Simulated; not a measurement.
# GaCS (quartet): correlated methods under varied settings at a displaced geometry (v2)

What do other methods and options give for GaCS (quartet) at this geometry, and how long do they take?

Method: the settings change from run to run; program: unnamed code, Gaussian basis.

23 further runs of the same task are left out: 7 for a known fault of the program, 6 that didn't finish, 10 set aside as unsound or not needed. Runs told in other sessions of the task aren't counted.

## Step 1: What is computed

The geometry is a PBE0/def2-TZVP stationary point (not a proven minimum) with its atoms shifted at random (size 0.100 Å). No spin-orbit coupling is included. The filled d shell of Ga may be among the frozen orbitals whatever the setting's name suggests.

3 atoms, charge 0, spin multiplicity 4.

Atoms are counted from 1 here; the program's logs count them from 0.

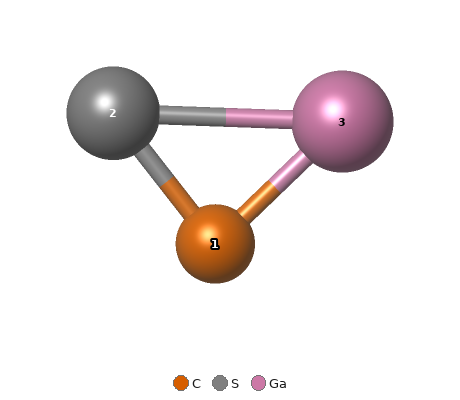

The geometry (carbon orange, sulfur grey, gallium pink); atoms are numbered from 1 in the order of the file.

Geometry (Å):

```xyz
3

C     0.10053   -1.14832    0.56984
S    -0.06435    0.26684    1.58094
Ga    0.01227    0.07509   -0.82522
```

## Step 2: MP2 on UHF/cc-pVDZ

in.yaml

```yaml
crystal:
  periodic: [false, false, false]
  atoms:
    - {symbol: C, position_ang: [0.100528, -1.148317, 0.569836]}
    - {symbol: S, position_ang: [-0.064346, 0.266841, 1.580943]}
    - {symbol: Ga, position_ang: [0.012275, 0.075095, -0.825224]}
basis:
  gaussian: {orbitals: cc-pVDZ}
magnetization: {spin_polarized: true, initial_magnetization: 3}
correlation: {method: mp2, electrons: outside_noble_gas}
scf: {lower_state_search: off}
output: {forces: true}
```

Started as:

```
dft run in.yaml --threads 1 --pin off --events-out ev --progress --plain --max-ram 2393MiB
```

The program printed:

```text
Functional definition: HF
  name "HF"
  cite "Fock, Z. Phys. 61, 126 (1930) doi:10.1007/BF01340294"
  parent pbe
  exchange = exact_x
  correlation = 0
these checks for a lower state are left out or cut short: starts, cluster_reference, orbital_swaps, neighbouring_geometries, increment
651 factors; integrals over basis functions are off by at most 1.2e-3 eV
mean field evaluation 1: about -64175.6026 eV, gradient 1.4e1 eV
mean field evaluation 2: about -64175.6574 eV, gradient 1.4e1 eV
mean field evaluation 4: about -64177.4582 eV, gradient 2.6e0 eV
mean field evaluation 8: about -64177.6917 eV, gradient 5.7e-1 eV
mean field evaluation 16: about -64177.7224 eV, gradient 5.1e-5 eV
mean field -64177.72239348 eV, -2358.4877967379 hartree, gradient 2.3e-6 eV, S^2 3.826223; 0 other end points of the search recorded, 0 dependent functions left out
20 core orbitals not correlated: weight in the atoms' cores, before any rotation towards them, 0.981 or more for the frozen orbitals, at most 0.017 for the correlated occupied ones
reference -64177.72239348 eV, -2358.4877967379 hartree; 8, 5 occupied and 31, 34 virtual orbitals, 651 factors
second order -7.08073630 eV of doubles, -0.00000000 eV of singles
the calculation of the forces begins
Total energy: -64184.80312979 eV, -2358.7480089975 hartree
Atom 0 at     0.100528    -1.148317     0.569836 Å, force     0.035846    -0.456293     0.397814 eV/Å
Atom 1 at    -0.064346     0.266841     1.580943 Å, force    -0.010336     0.072655     0.130146 eV/Å
Atom 2 at     0.012275     0.075095    -0.825224 Å, force    -0.025510     0.383638    -0.527960 eV/Å
Dipole moment:    -0.020753     0.364214    -0.646095 e Å
Checks for a lower state left out: starts, cluster_reference, orbital_swaps, neighbouring_geometries, increment
```

Wall time 2.8 s (1 thread of AMD EPYC 7B13, shared host).

From the report: ⟨S²⟩ of the determinant 3.826 (pure quartet: 3.75).

## Step 3: MRCISD+Q(3,4)/STO-3G

in.yaml

```yaml
crystal:
  periodic: [false, false, false]
  atoms:
    - {symbol: C, position_ang: [0.100528, -1.148317, 0.569836]}
    - {symbol: S, position_ang: [-0.064346, 0.266841, 1.580943]}
    - {symbol: Ga, position_ang: [0.012275, 0.075095, -0.825224]}
basis:
  gaussian: {orbitals: STO-3G}
magnetization: {spin_polarized: false, initial_magnetization: 3}
correlation: {method: fic_mrcisd_q, electrons: outside_noble_gas, active_space: {window: {electrons: 3, orbitals: 4}}}
```

The command is unchanged.

The program printed, shortened:

```text
Functional definition: HF
  name "HF"
  cite "Fock, Z. Phys. 61, 126 (1930) doi:10.1007/BF01340294"
  parent pbe
[...]
342 factors; integrals over basis functions are off by at most 3.6e-5 eV
[...]
mean field -63442.16190337 eV, -2331.4564473070 hartree, gradient 2.2e-6 eV, S^2 3.750000; 12 other end points of the search recorded, 0 dependent functions left out
reference -63442.16190337 eV, -2331.4564473070 hartree; 28, 25 occupied and 4, 7 virtual orbitals, 342 factors
state -63442.16190337 eV, -2331.4564473070 hartree
contracted CI cycle   1: correlation 0.00000000 eV, 0.0000000000 hartree, residual 1.18e1 eV
contracted CI cycle   2: correlation -3.56665201 eV, -0.1310720439 hartree, residual 2.54e0 eV
contracted CI cycle   3: correlation -3.80994081 eV, -0.1400127422 hartree, residual 8.89e-1 eV
contracted CI cycle   4: correlation -3.84052817 eV, -0.1411368071 hartree, residual 3.08e-1 eV
contracted CI cycle   5: correlation -3.84422975 eV, -0.1412728377 hartree, residual 1.19e-1 eV
contracted CI cycle   6: correlation -3.84470937 eV, -0.1412904634 hartree, residual 4.48e-2 eV
contracted CI cycle   7: correlation -3.84478987 eV, -0.1412934217 hartree, residual 1.68e-2 eV
contracted CI cycle   8: correlation -3.84479977 eV, -0.1412937853 hartree, residual 6.49e-3 eV
contracted CI cycle   9: correlation -3.84480134 eV, -0.1412938430 hartree, residual 2.38e-3 eV
contracted CI cycle  10: correlation -3.84480155 eV, -0.1412938509 hartree, residual 8.56e-4 eV
state -63442.16190337 eV, -2331.4564473070 hartree; corrected -63446.54908428 eV, -2331.6176732318 hartree
WARN: 1 active orbitals are nearly empty or full. The corrections depend on them more than the energy does, and are more stable in an active space without them
Total energy: -63446.54908428 eV, -2331.6176732318 hartree
```

It took 4.3 s on 1 thread of AMD EPYC 7B13, shared host.

From the report: 2 determinants; active occupations 1.00, 1.00, 1.00, 0.00. The report marks this result as in doubt.

## Step 4: CCSD(T) on ROHF/cc-pVDZ

in.yaml

```yaml
crystal:
  periodic: [false, false, false]
  atoms:
    - {symbol: C, position_ang: [0.100528, -1.148317, 0.569836]}
    - {symbol: S, position_ang: [-0.064346, 0.266841, 1.580943]}
    - {symbol: Ga, position_ang: [0.012275, 0.075095, -0.825224]}
basis:
  gaussian: {orbitals: cc-pVDZ}
magnetization: {spin_polarized: false, initial_magnetization: 3}
correlation: {method: ccsd_t, electrons: outside_noble_gas}
scf: {lower_state_search: off}
```

Same command.

The program printed, shortened:

```text
Functional definition: HF
  name "HF"
  cite "Fock, Z. Phys. 61, 126 (1930) doi:10.1007/BF01340294"
  parent pbe
[...]
651 factors; integrals over basis functions are off by at most 1.2e-3 eV
[...]
mean field -64177.32837902 eV, -2358.4733169735 hartree, gradient 3.9e-6 eV, S^2 3.750000; 0 other end points of the search recorded, 0 dependent functions left out
20 core orbitals not correlated: weight in the atoms' cores, before any rotation towards them, 0.984 or more for the frozen orbitals, at most 0.014 for the correlated occupied ones
reference -64177.32837902 eV, -2358.4733169735 hartree; 8, 5 occupied and 31, 34 virtual orbitals, 651 factors
second order -7.37568001 eV of doubles, -0.18881483 eV of singles
cycle   1  -7.74985869 eV  change   -1.8e-1 eV  update   1.2e-1
[...]
cycle  17  -8.28303593 eV  change   -6.2e-6 eV  update   5.4e-6
perturbative correction -0.44030161 eV, -0.0161807858 hartree
Total energy: -64186.05171657 eV, -2358.7938937155 hartree
Checks for a lower state left out: stability, starts, cluster_reference, orbital_swaps, neighbouring_geometries, increment
```

Run time: 2.1 s. Hardware: 1 thread of AMD EPYC 7B13, shared host.

From the report: correlation -8.7233 eV; T1 0.061; largest double amplitude 0.05.

## Step 5: CISD/cc-pVDZ

in.yaml, as its differences from that of step 4:

```diff
@@ -9,3 +9,3 @@
 magnetization: {spin_polarized: false, initial_magnetization: 3}
-correlation: {method: ccsd_t, electrons: outside_noble_gas}
-scf: {lower_state_search: off}
+correlation: {active_space: {ras: {orbitals: [5, 3, 31], electrons: 13, max_holes: 2, max_particles: 2}, fixed_orbitals: true}}
+accuracy: high
```

The command is unchanged.

The program printed:

```text
Functional definition: HF
  name "HF"
  cite "Fock, Z. Phys. 61, 126 (1930) doi:10.1007/BF01340294"
  parent pbe
  exchange = exact_x
  correlation = 0
1277 factors; integrals over basis functions are off by at most 4.4e-9 eV
mean field evaluation 1: about -64175.7978 eV, gradient 1.5e1 eV
mean field evaluation 2: about -64175.8102 eV, gradient 1.5e1 eV
mean field evaluation 4: about -64177.0712 eV, gradient 2.9e0 eV
mean field evaluation 8: about -64177.3185 eV, gradient 4.6e-1 eV
mean field evaluation 16: about -64177.3286 eV, gradient 1.9e-7 eV
mean field evaluation 32: about -64174.7424 eV, gradient 4.0e-1 eV
mean field evaluation 64: about -64177.3186 eV, gradient 1.1e0 eV
mean field evaluation 96: about -64176.2855 eV, gradient 9.8e-2 eV
mean field -64177.32862453 eV, -2358.4733259958 hartree, gradient 2.9e-8 eV, S^2 3.750000; 10 other end points of the search recorded, 0 dependent functions left out
reference -64177.32862453 eV, -2358.4733259958 hartree; 28, 25 occupied and 31, 34 virtual orbitals, 1277 factors
state -64184.72807725 eV, -2358.7452508676 hartree
Total energy: -64184.72807725 eV, -2358.7452508676 hartree
```

Run time: 22 s. Hardware: 1 thread of AMD EPYC 7B13, shared host.

From the report: 160,212 determinants.

## Step 6: NEVPT2(9,6)/cc-pVDZ

in.yaml, as its differences from that of step 5:

```diff
@@ -9,3 +9,4 @@
 magnetization: {spin_polarized: false, initial_magnetization: 3}
-correlation: {active_space: {ras: {orbitals: [5, 3, 31], electrons: 13, max_holes: 2, max_particles: 2}, fixed_orbitals: true}}
+correlation: {method: sc_nevpt2, electrons: outside_noble_gas, active_space: {window: {electrons: 9, orbitals: 6}, states: [{multiplicity: 4, weights: [0.5, 1, 1, 1]}]}}
 accuracy: high
+output: {forces: true}
```

Same command.

The program printed, shortened:

```text
Functional definition: HF
  name "HF"
  cite "Fock, Z. Phys. 61, 126 (1930) doi:10.1007/BF01340294"
  parent pbe
[...]
1277 factors; integrals over basis functions are off by at most 4.4e-9 eV
[...]
mean field -64177.32862453 eV, -2358.4733259958 hartree, gradient 2.9e-8 eV, S^2 3.750000; 10 other end points of the search recorded, 0 dependent functions left out
reference -64177.32862453 eV, -2358.4733259958 hartree; 28, 25 occupied and 31, 34 virtual orbitals, 1277 factors
state -64176.98834220 eV, -2358.4608208507 hartree
state -64176.08910710 eV, -2358.4277745703 hartree
state -64175.86357305 eV, -2358.4194863470 hartree
state -64173.18170417 eV, -2358.3209294834 hartree
state -64176.98834220 eV, -2358.4608208507 hartree; corrected -64184.59015163 eV, -2358.7401821945 hartree
state -64176.08910710 eV, -2358.4277745703 hartree; corrected -64182.60233042 eV, -2358.6671311125 hartree
[...]
state -64175.94385965 eV, -2358.4224368249 hartree; corrected -64182.79961971 eV, -2358.6743813604 hartree
state -64173.13269224 eV, -2358.3191283283 hartree; corrected -64180.49141276 eV, -2358.5895563193 hartree
state -64176.98834220 eV, -2358.4608208507 hartree; corrected -64184.59015163 eV, -2358.7401821945 hartree
state -64176.08910710 eV, -2358.4277745703 hartree; corrected -64182.60233042 eV, -2358.6671311125 hartree
state -64175.86357305 eV, -2358.4194863470 hartree; corrected -64182.84199677 eV, -2358.6759386886 hartree
state -64173.18170417 eV, -2358.3209294834 hartree; corrected -64180.64720275 eV, -2358.5952814958 hartree
[...]
Total energy: -64182.39617307 eV, -2358.6595549698 hartree
Atom 0 at     0.100528    -1.148317     0.569836 Å, force     0.272182    -2.914737     0.735087 eV/Å
Atom 1 at    -0.064346     0.266841     1.580943 Å, force    -0.224154     1.549673     2.930191 eV/Å
Atom 2 at     0.012275     0.075095    -0.825224 Å, force    -0.048029     1.365065    -3.665278 eV/Å
Dipole moment:    -0.009086     0.097098    -0.023711 e Å
```

It took 30 s on 1 thread of AMD EPYC 7B13, shared host.

From the report: 12 determinants; active occupations (of the averaged states) 1.91, 1.66, 1.65, 1.54, 1.18, 1.05.

## Step 7: BCCD on ROHF/cc-pVDZ

in.yaml

```yaml
crystal:
  periodic: [false, false, false]
  atoms:
    - {symbol: C, position_ang: [0.100528, -1.148317, 0.569836]}
    - {symbol: S, position_ang: [-0.064346, 0.266841, 1.580943]}
    - {symbol: Ga, position_ang: [0.012275, 0.075095, -0.825224]}
basis:
  gaussian: {orbitals: cc-pVDZ}
magnetization: {spin_polarized: false, initial_magnetization: 3}
correlation: {method: bccd, electrons: outside_noble_gas}
scf: {lower_state_search: off}
```

Same command.

The program printed, shortened:

```text
Functional definition: HF
  name "HF"
  cite "Fock, Z. Phys. 61, 126 (1930) doi:10.1007/BF01340294"
  parent pbe
[...]
651 factors; integrals over basis functions are off by at most 1.2e-3 eV
[...]
mean field -64177.32837902 eV, -2358.4733169735 hartree, gradient 3.9e-6 eV, S^2 3.750000; 0 other end points of the search recorded, 0 dependent functions left out
20 core orbitals not correlated: weight in the atoms' cores, before any rotation towards them, 0.984 or more for the frozen orbitals, at most 0.014 for the correlated occupied ones
reference -64177.32837902 eV, -2358.4733169735 hartree; 8, 5 occupied and 31, 34 virtual orbitals, 651 factors
second order -7.37568001 eV of doubles, -0.18881483 eV of singles
cycle   1  -7.83862507 eV  change   -2.7e-1 eV  update   1.2e-1
[...]
cycle  18  -8.25206721 eV  change    4.7e-6 eV  update   8.9e-6
Total energy: -64185.58044623 eV, -2358.7765748501 hartree
Checks for a lower state left out: stability, starts, cluster_reference, orbital_swaps, neighbouring_geometries, increment
```

It took 2 s on 1 thread of AMD EPYC 7B13, shared host.

From the report: correlation -8.2521 eV; largest double amplitude 0.04.

## Step 8: NEVPT2(7,5)/cc-pVDZ

in.yaml, as its differences from that of step 7:

```diff
@@ -9,3 +9,2 @@
 magnetization: {spin_polarized: false, initial_magnetization: 3}
-correlation: {method: bccd, electrons: outside_noble_gas}
-scf: {lower_state_search: off}
+correlation: {method: sc_nevpt2, electrons: outside_noble_gas, active_space: {window: {electrons: 7, orbitals: 5}}}
```

Same command.

The program printed, shortened:

```text
Functional definition: HF
  name "HF"
  cite "Fock, Z. Phys. 61, 126 (1930) doi:10.1007/BF01340294"
  parent pbe
[...]
651 factors; integrals over basis functions are off by at most 1.2e-3 eV
[...]
mean field -64177.32837902 eV, -2358.4733169735 hartree, gradient 3.9e-6 eV, S^2 3.750000; 10 other end points of the search recorded, 0 dependent functions left out
reference -64177.32837902 eV, -2358.4733169735 hartree; 28, 25 occupied and 31, 34 virtual orbitals, 651 factors
state -64177.43630930 eV, -2358.4772833381 hartree
state -64177.43630930 eV, -2358.4772833381 hartree; corrected -64184.89754135 eV, -2358.7514785586 hartree
Total energy: -64184.89754135 eV, -2358.7514785586 hartree
```

Run time: 12 s. Hardware: 1 thread of AMD EPYC 7B13, shared host.

From the report: 6 determinants; active occupations 1.99, 1.99, 1.01, 1.01, 1.00.

## Step 9: MRCISD+Q(relaxed)(5,6)/STO-3G

in.yaml

```yaml
crystal:
  periodic: [false, false, false]
  atoms:
    - {symbol: C, position_ang: [0.100528, -1.148317, 0.569836]}
    - {symbol: S, position_ang: [-0.064346, 0.266841, 1.580943]}
    - {symbol: Ga, position_ang: [0.012275, 0.075095, -0.825224]}
basis:
  gaussian: {orbitals: STO-3G}
magnetization: {spin_polarized: false, initial_magnetization: 3}
hamiltonian: {pseudopotentials: {relativity: none}}
correlation: {method: fic_mrcisd_q_relaxed, electrons: outside_noble_gas, active_space: {window: {electrons: 5, orbitals: 6}, states: [{multiplicity: 4, weights: [1, 1, 1]}, {multiplicity: 6, weights: [1]}]}}
```

Launched as before.

The program printed, shortened:

```text
Functional definition: HF
  name "HF"
  cite "Fock, Z. Phys. 61, 126 (1930) doi:10.1007/BF01340294"
  parent pbe
[...]
487 factors; integrals over basis functions are off by at most 3.6e-8 eV
[...]
mean field -63442.16206051 eV, -2331.4564530816 hartree, gradient 1.1e-6 eV, S^2 3.750000; 12 other end points of the search recorded, 0 dependent functions left out
reference -63442.16206051 eV, -2331.4564530816 hartree; 28, 25 occupied and 4, 7 virtual orbitals, 487 factors
state -63443.07292611 eV, -2331.4899267753 hartree
state -63441.72092387 eV, -2331.4402416094 hartree
state -63440.44509787 eV, -2331.3933558687 hartree
contracted CI cycle   1: correlation 0.00000000 eV, 0.0000000000 hartree, residual 9.96e0 eV
contracted CI cycle   2: correlation -2.66354936 eV, -0.0978836334 hartree, residual 2.63e0 eV
[...]
contracted CI cycle   3: correlation -1.99413387 eV, -0.0732830681 hartree, residual 6.54e-1 eV
contracted CI cycle   4: correlation -2.01186447 eV, -0.0739346556 hartree, residual 2.31e-1 eV
contracted CI cycle   5: correlation -2.01422100 eV, -0.0740212566 hartree, residual 1.15e-1 eV
contracted CI cycle   6: correlation -2.01494302 eV, -0.0740477903 hartree, residual 6.10e-2 eV
contracted CI cycle   7: correlation -2.01516296 eV, -0.0740558728 hartree, residual 3.07e-2 eV
contracted CI cycle   8: correlation -2.01521034 eV, -0.0740576142 hartree, residual 1.34e-2 eV
contracted CI cycle   9: correlation -2.01521977 eV, -0.0740579604 hartree, residual 6.12e-3 eV
contracted CI cycle  10: correlation -2.01522191 eV, -0.0740580392 hartree, residual 3.27e-3 eV
contracted CI cycle  11: correlation -2.01522253 eV, -0.0740580620 hartree, residual 1.69e-3 eV
state -63440.13904337 eV, -2331.3821085732 hartree; corrected -63442.31986943 eV, -2331.4622524527 hartree
Total energy: -63444.28352082 eV, -2331.5344153102 hartree
```

Wall time 8.5 s (1 thread of AMD EPYC 7B13, shared host).

From the report: 45 determinants; active occupations (of the averaged states) 1.54, 1.00, 1.00, 0.65, 0.56, 0.25.

## Step 10: MP2 on ROHF/cc-pVDZ

in.yaml

```yaml
crystal:
  periodic: [false, false, false]
  atoms:
    - {symbol: C, position_ang: [0.100528, -1.148317, 0.569836]}
    - {symbol: S, position_ang: [-0.064346, 0.266841, 1.580943]}
    - {symbol: Ga, position_ang: [0.012275, 0.075095, -0.825224]}
basis:
  gaussian: {orbitals: cc-pVDZ}
magnetization: {spin_polarized: false, initial_magnetization: 3}
correlation: {method: mp2, electrons: valence}
accuracy: high
```

Launched as before.

The program printed, shortened:

```text
Functional definition: HF
  name "HF"
  cite "Fock, Z. Phys. 61, 126 (1930) doi:10.1007/BF01340294"
  parent pbe
[...]
1277 factors; integrals over basis functions are off by at most 4.4e-9 eV
[...]
mean field -64177.32862453 eV, -2358.4733259958 hartree, gradient 2.9e-8 eV, S^2 3.750000; 10 other end points of the search recorded, 0 dependent functions left out
[...]
15 core orbitals not correlated: weight in the atoms' cores, before any rotation towards them, 1.000 or more for the frozen orbitals, at most 0.000 for the correlated occupied ones
reference -64177.32862453 eV, -2358.4733259958 hartree; 13, 10 occupied and 31, 34 virtual orbitals, 1277 factors
second order -7.88281530 eV of doubles, -0.19655285 eV of singles
Total energy: -64185.40799268 eV, -2358.7702372989 hartree
```

Run time: 11 s. Hardware: 1 thread of AMD EPYC 7B13, shared host.

## Step 11: The runs in one table

Where basis and cores are those of an earlier UCCSDT(Q)/cc-pVDZ run (-64186.1551 eV), and the records show the same count of frozen orbitals and kind of state, the miss against it is given; a blank cell means that this couldn't be shown. † marks a result that the program doubts.

```tsv
level	correlated	functions	energy (eV)	from UCCSDT(Q) (meV)	time
MP2 on UHF/cc-pVDZ	outside noble gas	59	-64184.8031	1352.0	2.8 s
MRCISD+Q(3,4)/STO-3G †	outside noble gas	32	-63446.5491		4.3 s
CCSD(T) on ROHF/cc-pVDZ	outside noble gas	59	-64186.0517	103.4	2.1 s
CISD/cc-pVDZ	outside noble gas	59	-64184.7281	1427.0	22 s
NEVPT2(9,6)/cc-pVDZ (mean of several states)	outside noble gas	59	-64182.3962		30 s
BCCD on ROHF/cc-pVDZ	outside noble gas	59	-64185.5804	574.7	2 s
NEVPT2(7,5)/cc-pVDZ	outside noble gas	59	-64184.8975	1257.6	12 s
MRCISD+Q(relaxed)(5,6)/STO-3G (mean of several states)	outside noble gas	32	-63444.2835		8.5 s
MP2 on ROHF/cc-pVDZ	valence	59	-64185.4080		11 s
```

## Step 12: Results

```
quantity                                               value
    runs                                                   9
quickest                           BCCD on ROHF/cc-pVDZ, 2 s
 slowest  NEVPT2(9,6)/cc-pVDZ (mean of several states), 30 s
```

Total energies in different bases, with other cores or another treatment of relativity can't be set against each other. «valence» and «outside noble gas» are the program's key words; the logs give how many orbitals each freezes, and for Ga to Kr the 3d shell needn't follow the word's plain sense. NEVPT2(9,6)/cc-pVDZ (mean of several states) took 15 times as long as BCCD on ROHF/cc-pVDZ; the jobs differ in more than the method. Among the correlated runs with a miss given, it spans +103 to +1427 meV.
